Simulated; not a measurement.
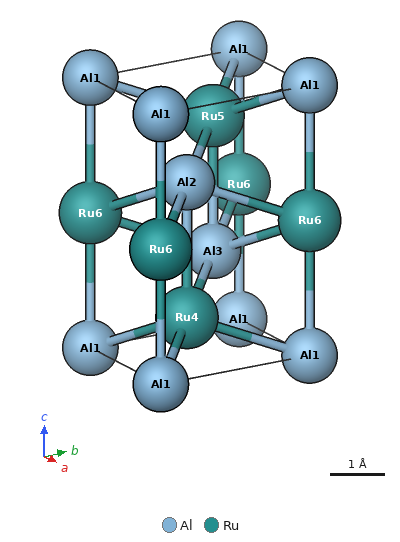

The structure as given in the input (ball-and-stick view of the cell of the calculation, seen slightly off an axis; atoms are numbered from 1 in the order of the input). An atom can appear more than once, as a periodic image.

## Run report: AlRu, geometry relaxation

The run: geometry relaxation of AlRu (6 atoms in the cell). Method and program: DFT PBEsol, scalar-relativistic, plane waves, PAW, no spin polarisation.

The structure derives from a Materials Project entry. It belongs to a series of runs on one base structure; here: 0 of 3 Al sites taken by B, cell and atoms relaxed. Figures and captions count atoms from 1; the log counts them from 0 in places.

Input
```yaml
crystal:
  lattice:
    - [0.0, -2.9763144546, 2.9763144546]
    - [-2.9763144546, 2.9763144546, 0.0]
    - [-2.9763144546, -2.9763144546, -2.9763144546]
  atoms:
    - { symbol: Al, position: [0.0, 0.0, 1.0] }
    - { symbol: Al, position: [0.6666666667, 0.3333333333, 0.6666666667] }
    - { symbol: Al, position: [0.3333333333, 0.6666666667, 0.3333333333] }
    - { symbol: Ru, position: [0.6666666667, 0.3333333333, 0.1666666667] }
    - { symbol: Ru, position: [0.3333333333, 0.6666666667, 0.8333333333] }
    - { symbol: Ru, position: [0.0, 0.0, 0.5] }
basis:
  ecutwfc: 420
kpoints:
  mp_grid: { grid: [12, 12, 8] }
hamiltonian:
  xc: pbesol
scf:
  occupations: { method: gaussian, width: 0.1 }
output:
  forces: true
  stress: true
  eigenvalues: true
relax:
  adjacent_minimum: "off"
  f_tol: 0.015
  max_steps: 60
  cell: { stress_tol: 0.15 }
```

Machine: 1 thread of Arm Neoverse V2, 24 GiB of memory available, shared host.

Launched with:
```bash
dft run input.yaml --threads 1 --pin off --max-ram 2560MiB --backend cpu --events-out ev --progress --plain --runs-dir out
```

What the program printed
```
Engine: dft, aarch64-unknown-linux-gnu
Pseudopotentials: kind: paw
Pseudopotential: Al, paw, valence charge 3, recommended cutoff 420 eV (normal), Al.paw
Pseudopotential: Ru, paw, valence charge 16, recommended cutoff 420 eV (normal), Ru.paw
Functional definition: PBEsol
  exchange = pbesol_x
  correlation = pbesol_c
Crystal: 6 atoms, lattice volume = 79.097 Å³
Basis set: ecut = 420 eV, 1535 PW (Γ), exchange–correlation on 60×60×72 points (8 copies of the dense FFT grid, shifted against one another)
Bands: 35, of which v1, the nominal top of the filled ones, is band 29 counted from 1 (28 counted from 0)
Symmetry: 36 space group operations
Space group: Pm-3m (ITA 221), of the structure as read, at distance tolerance 4.3e-5 Å
k-points: 131 of 1152
Non-local potential: Al, projectors of the file, l = 0: 2, l = 1: 2, l = 2: 1
Non-local potential: Ru, projectors of the file, l = 0: 3, l = 1: 2, l = 2: 2, l = 3: 1
PAW form: soft (Blöchl's): semilocal exchange-correlation on the pseudo side does not see the compensation charge
PAW frozen core: Al, regenerated for the run's functional, and the local potential with it (the file was generated under x = pbe(κ = 0.804, μ = 0.2195149727645171), c = pbe(β = 0.06672455060314922))
PAW frozen core: Ru, regenerated for the run's functional, and the local potential with it (the file was generated under x = pbe(κ = 0.804, μ = 0.2195149727645171), c = pbe(β = 0.06672455060314922))
PAW one-centre angular grid: Al, 110 points (default); XC on 64 Gauss nodes
PAW one-centre angular grid: Ru, 590 points (default); XC on 64 Gauss nodes
Initial density: superposition of atomic densities (neutral atoms: chi_scale 0, normalization atom), corrected by the library's trained network
Initial wavefunctions: pseudopotential atomic-orbital guess
Functional: x = pbesol(κ = 0.804, μ = 0.12345679012345678), c = pbesol(β = 0.046)
SCF iter   1: F=—  HF=-19026.943073 eV  |F-HF|=—  |Δ(HF+E_count)|=         —  Δρ=9.24e-3  dr2=7.70e-2  ethr=1.77e-3  ⟨swp⟩=6.4  Hψ=18347  notcnv=0  defer=1
preconditioner: auto → Kerker (q_TF=auto, 2.583 Å⁻¹)  [metal: Δε(μ)=0.003 eV  Ē_g=6.281 eV  σ=0.100 eV  W_gap=0.02  n_scr=22 (ndim 8)  ℏωp=24.0 eV  f_vac=0.000  D(μ)=4.87/eV (n_scr^D=52)]
SCF iter   2: F=—  HF=-19026.928555 eV  |F-HF|=—  |Δ(HF+E_count)|=   1.45e-2  Δρ=3.66e-3  dr2=1.22e-2  ethr=1.35e-4  ⟨swp⟩=1.0  Hψ=5633  notcnv=0  defer=7
SCF iter   3: F=—  HF=-19026.926068 eV  |F-HF|=—  |Δ(HF+E_count)|=   2.49e-3  Δρ=5.62e-4  dr2=1.11e-4  ethr=2.15e-5  ⟨swp⟩=2.0  Hψ=6247  notcnv=0  defer=7
SCF iter   4: F=—  HF=-19026.926078 eV  |F-HF|=—  |Δ(HF+E_count)|=   1.01e-5  Δρ=7.10e-5  dr2=6.40e-6  ethr=1.95e-7  ⟨swp⟩=2.0  Hψ=6419  notcnv=0  defer=7
SCF iter   5: F=—  HF=-19026.926028 eV  |F-HF|=—  |Δ(HF+E_count)|=   5.04e-5  Δρ=1.98e-5  dr2=3.43e-7  ethr=1.12e-8  ⟨swp⟩=2.0  Hψ=6436  notcnv=0  defer=7
SCF iter   6: F=-19026.926028 eV  HF=-19026.926028 eV  |F-HF|=5.69e-9  |Δ(HF+E_count)|=   1.29e-7  Δρ=4.10e-6  dr2=1.16e-8  ethr=1.75e-10  ⟨swp⟩=8.1  Hψ=17850  notcnv=0
SCF 1 converged in 6 iterations: F = -19026.926028 eV  dr2 = 1.16e-8
  greatest PAW one-centre occupation: 0.999 electrons in one spin orbital (limit 2), on the Ru atom at site 5 (counted from 0), in its partial waves of l = 0
relax step   1: F+E_penalty+E_count = -19026.92602793 eV  Δ(F+E_penalty+E_count) = +0.000e0 eV  max|allowed force component| = 6.084e-27 eV/Å  Δτ_max = 0.0000 Å  P = -0.028 GPa  Ω = 79.097 Å³  (6 SCF iters, dr2 threshold 1.00e-7 eV, accepted)
Initial density: handed on by an earlier stage of this run
Initial wavefunctions: pseudopotential atomic-orbital guess (no wavefunctions were taken with the density)
iter 1 solved again at ethr=6.37e-8 eV; its pass at ethr=3.10e-3 eV (dr2=3.63e-5 eV) is discarded
SCF iter   1: F=—  HF=-19026.926073 eV  |F-HF|=—  |Δ(HF+E_count)|=         —  Δρ=4.95e-6  dr2=2.29e-8  ethr=6.37e-8  ⟨swp⟩=3.0  Hψ=30078  notcnv=0
preconditioner: auto → Kerker (q_TF=auto, 2.583 Å⁻¹)  [metal: Δε(μ)=0.002 eV  Ē_g=6.266 eV  σ=0.100 eV  W_gap=0.01  n_scr=22 (ndim 8)  ℏωp=24.0 eV  f_vac=0.000  D(μ)=5.06/eV (n_scr^D=52)]
SCF iter   2: F=—  HF=-19026.926028 eV  |F-HF|=—  |Δ(HF+E_count)|=   4.49e-5  Δρ=3.23e-6  dr2=7.06e-9  ethr=4.02e-11  ⟨swp⟩=2.4  Hψ=8571  notcnv=0
SCF iter   3: F=—  HF=-19026.926028 eV  |F-HF|=—  |Δ(HF+E_count)|=   1.70e-9  Δρ=1.54e-6  dr2=1.63e-9  ethr=1.24e-11  ⟨swp⟩=1.1  Hψ=4798  notcnv=0
iter 4 did not close the SCF: its close was put off for the readings that it lacked (scf_convergence_deferred on its scf_iter line)
SCF iter   4: F=-19026.926028 eV  HF=-19026.926028 eV  |F-HF|=1.78e-10  |Δ(HF+E_count)|=  6.95e-10  Δρ=5.49e-7  dr2=2.80e-10  ethr=2.87e-12  ⟨swp⟩=1.0  Hψ=4585  notcnv=0
iter 5 did not close the SCF: its close was put off for the readings that it lacked (scf_convergence_deferred on its scf_iter line)
SCF iter   5: F=-19026.926028 eV  HF=-19026.926028 eV  |F-HF|=5.82e-11  |Δ(HF+E_count)|=  1.20e-10  Δρ=2.62e-7  dr2=7.55e-11  ethr=1.00e-12  ⟨swp⟩=1.0  Hψ=4589  notcnv=0
SCF iter   6: F=-19026.926028 eV  HF=-19026.926028 eV  |F-HF|=1.46e-11  |Δ(HF+E_count)|=  1.46e-11  Δρ=1.73e-7  dr2=3.04e-11  ethr=1.00e-12  ⟨swp⟩=2.1  Hψ=13157  notcnv=0
SCF 2 converged in 6 iterations: F = -19026.926028 eV  dr2 = 3.04e-11
relax step   2: F+E_penalty+E_count = -19026.92602793 eV  Δ(F+E_penalty+E_count) = -1.120e-9 eV  max|allowed force component| = 2.663e-28 eV/Å  Δτ_max = 0.0000 Å  P = -0.028 GPa  Ω = 79.097 Å³  stress off target by 6.72e-2 GPa  SCF on the basis re-selected at this cell (its energy is not comparable with the rows above)  (6 SCF iters)
```

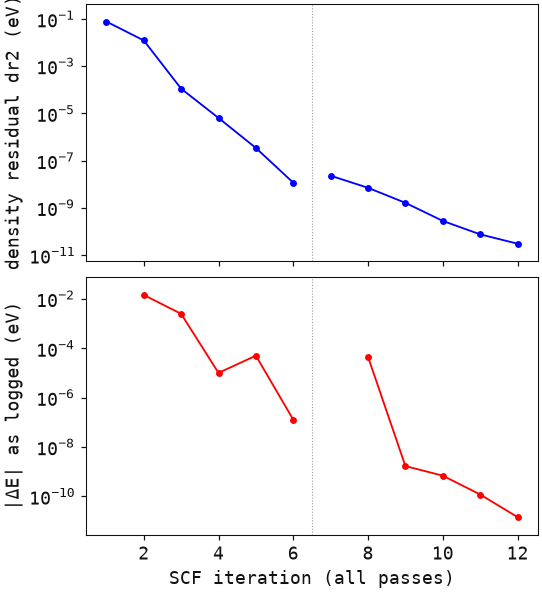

Convergence of the self-consistent field: density residual dr2 and size of the energy change against the SCF iteration. The dotted lines part the SCF passes of the relaxation: geometry steps, rejected trials and re-solves on a re-selected basis. The passes take 6 and 6 iterations.

```
basis re-selected at this cell: Δ(F+E_penalty+E_count) = -1.120e-9 eV, ΔP = +0.000 GPa vs the last step (what re-selecting the basis moved, of the pressure what is left beyond the Pulay correction that the steps carried, after the strain that the cell walked since its last selection, with what the two solves' SCF thresholds leave and, on support functions, any second-order correction that the steps lacked; it is no measure of the basis error at this ecutwfc). This SCF's stress stands 6.72e-2 GPa from its target on what of the cell is left free (relax.cell.stress_tol is 1.50e-1 GPa) and its largest allowed force component is 2.66e-28 eV/Å (relax.f_tol is 1.50e-2 eV/Å): within both
SCF converged after 6 iterations
Free energy (F): -19026.926028 eV
Harris-Foulkes:  -19026.926028 eV  (|F-HF|=1.46e-11)
Internal energy: -19026.900750 eV  (E = F + TS)
E sigma→0 (E₀):  -19026.913389 eV
Entropy (-TS):   -0.025278 eV (-4.213 meV/atom)
Fermi energy:    16.291481 eV
--- Per-component energies (eV) ---
  E_band       = -350.056044
  E_kinetic    = 1631.478950
  E_local      = -5352.740895  (includes V_loc(G=0)·N_el)
  E_nonlocal   = 1069.897268
  E_hartree    = 1898.165308
  E_xc         = -693.070061
  E_vxc        = -811.889676  (∫ρ·V_xc dr)
  E_paw        = -11566.242097  (= ΣΔE_a)
  E_vpaw       = -683.132141  (= ΣTr[D̂ρ^β])
  E_aug_tail   = -0.000576  (compensation charges beyond the density's cutoff)
  E_ewald      = -6015.205952
  E_core_change = 0.817305  (= ΣΔE_core)
  E_smearing   = -0.025278  (= −TS)
  E_closure    = 0.000000  (closes the sum)
  Σ components = -19026.926028   (vs F -19026.926028, Δ=0.00e0)
--- Forces (eV/Å), atoms counted from 1 ---
  atom   1  Al    -0.00000000     0.00000000    -0.00000000
  atom   2  Al     0.00000000    -0.00000000    -0.00000000
  atom   3  Al    -0.00000000     0.00000000     0.00000000
  atom   4  Ru     0.00000000     0.00000000     0.00000000
  atom   5  Ru     0.00000000     0.00000000     0.00000000
  atom   6  Ru     0.00000000     0.00000000     0.00000000
  max |Σ_I F_I| component: 1.47e-27 eV/Å
--- Stress (GPa, compression-positive) ---
       -0.027606      -0.019801      -0.019801
       -0.019801      -0.027606      -0.019801
       -0.019801      -0.019801      -0.027606
  P = ⅓ Tr σ = -0.0276 GPa (-0.276 kbar)
--- Band table (eV; the first three rows and the last of 131) ---
  k-point 0: bands = ["-55.4419", "-55.4043", "-55.4043", "-25.5434", "-25.5434", "-25.5415", "-25.5415", "-25.5415", "-25.5415", "-25.4121", "-25.4121", "-25.4101", "6.5304", "10.7166", "10.7166", "12.5254", "12.5254", "12.5254", "12.5254", "12.6142", "12.6142", "15.7733", "15.7733", "15.7733", "15.7733", "15.9877", "15.9877", "16.4824", "16.4824", "16.4836", "21.5884", "21.5884", "21.6410", "21.6410", "21.6410"]
  k-point 1: bands = ["-55.4410", "-55.4103", "-55.3992", "-25.5592", "-25.5587", "-25.5587", "-25.5246", "-25.5213", "-25.5213", "-25.4151", "-25.4151", "-25.4137", "6.6317", "10.2087", "11.0760", "12.1329", "12.1329", "12.6519", "12.6519", "12.9518", "12.9518", "15.2245", "15.2533", "15.2533", "16.3715", "16.4065", "16.4065", "16.4109", "16.4109", "17.1278", "20.6486", "21.4422", "21.4422", "21.7189", "21.7189"]
  k-point 2: bands = ["-55.4385", "-55.4167", "-55.3953", "-25.5718", "-25.5718", "-25.5710", "-25.5035", "-25.4993", "-25.4993", "-25.4240", "-25.4240", "-25.4240", "6.9310", "9.5393", "11.3365", "11.8288", "11.8288", "12.7631", "12.7631", "13.2833", "13.2833", "14.8989", "14.9635", "14.9635", "16.0669", "16.1979", "16.1979", "17.0789", "17.0789", "18.4816", "19.7985", "21.0853", "21.0853", "21.7444", "21.7444"]
  k-point 130: bands = ["-55.4166", "-55.4166", "-55.4166", "-25.6208", "-25.6208", "-25.6208", "-25.4432", "-25.4432", "-25.4432", "-25.4397", "-25.4397", "-25.4397", "10.6761", "10.6761", "10.6761", "11.4602", "11.4602", "11.4602", "13.6429", "13.6429", "13.6429", "14.0463", "14.0463", "14.0463", "15.7162", "15.7162", "15.7162", "15.8367", "15.8367", "15.8367", "18.6472", "18.6472", "18.6472", "24.2841", "24.2841"]
--- Relaxed structure (1 steps of the walk, 1 accepted, 1 SCFs on fresh bases) ---
  F+E_penalty+E_count = -19026.92602793 eV   max|allowed force component| = 2.663e-28 eV/Å   (the final SCF, on the basis selected at the relaxed cell)
  cell:  # Å, volume = 79.0966 Å³
    - [0.0, -2.9763144546, 2.9763144546]
    - [-2.9763144546, 2.9763144546, 0.0]
    - [-2.9763144546, -2.9763144546, -2.9763144546]
  atoms:
    - { symbol: Al, position: [0.0, 0.0, 1.0] }
    - { symbol: Al, position: [0.6666666666666666, 0.3333333333333333, 0.6666666666666666] }
    - { symbol: Al, position: [0.3333333333333333, 0.6666666666666666, 0.3333333333333333] }
    - { symbol: Ru, position: [0.6666666666666666, 0.3333333333333333, 0.16666666666666666] }
    - { symbol: Ru, position: [0.33333333333333337, 0.6666666666666667, 0.8333333333333333] }
    - { symbol: Ru, position: [0.0, 0.0, 0.5] }
```

Trajectory as extended XYZ (Å, eV, eV/Å), 2 frames, from step=1 to step=2
```
6
Lattice="0.0000 -2.9763 2.9763 -2.9763 2.9763 0.0000 -2.9763 -2.9763 -2.9763" Properties=species:S:1:pos:R:3:forces:R:3 step=1 energy=-19026.92603 pressure_GPa=-0.03
Al   -2.9763   -2.9763   -2.9763    0.0000   0.0000   0.0000
Al   -2.9763   -2.9763    0.0000    0.0000   0.0000   0.0000
Al   -2.9763    0.0000    0.0000    0.0000   0.0000   0.0000
Ru   -1.4882   -1.4882    1.4882    0.0000   0.0000   0.0000
Ru   -4.4645   -1.4882   -1.4882    0.0000   0.0000   0.0000
Ru   -1.4882   -1.4882   -1.4882    0.0000   0.0000   0.0000
6
Lattice="0.0000 -2.9763 2.9763 -2.9763 2.9763 0.0000 -2.9763 -2.9763 -2.9763" Properties=species:S:1:pos:R:3:forces:R:3 step=2 energy=-19026.92603 pressure_GPa=-0.03
Al   -2.9763   -2.9763   -2.9763    0.0000   0.0000   0.0000
Al   -2.9763   -2.9763    0.0000    0.0000   0.0000   0.0000
Al   -2.9763    0.0000    0.0000    0.0000   0.0000   0.0000
Ru   -1.4882   -1.4882    1.4882    0.0000   0.0000   0.0000
Ru   -4.4645   -1.4882   -1.4882    0.0000   0.0000   0.0000
Ru   -1.4882   -1.4882   -1.4882    0.0000   0.0000   0.0000
```

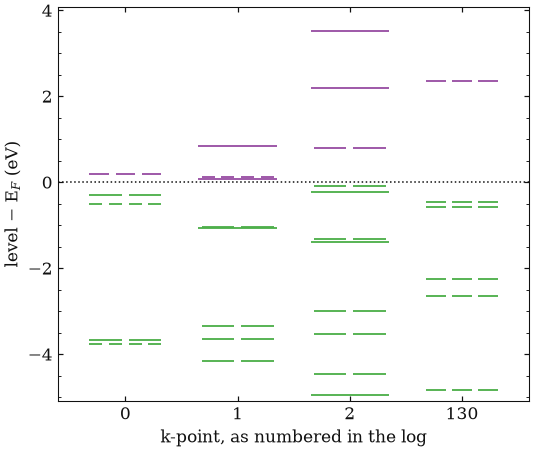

Kohn–Sham levels near the Fermi level (dotted) at the few k-points that the log prints; levels within 0.02 eV of each other stand side by side. The system is metallic on the full mesh.

Summary

| quantity | value |
| --- | --- |
| outcome | converged |
| space group (tolerance 0.01 Å) | Pm-3m (221) |
| electrons treated | 57 |
| free energy | −19026.9260 eV |
| Fermi energy | 16.291 eV |
| gap on the k-point mesh | none (metallic) |
| pressure | −0.03 GPa |
| final volume | 79.10 Å³ |
| largest force (length of the vector) at the end | under 0.001 eV/Å |
| final cell | a = 4.209 Å, b = 4.209 Å, c = 5.155 Å, α = 90.00°, β = 90.00°, γ = 120.00° |
| wall time | 40 s |
| peak memory | 0.52 GiB |
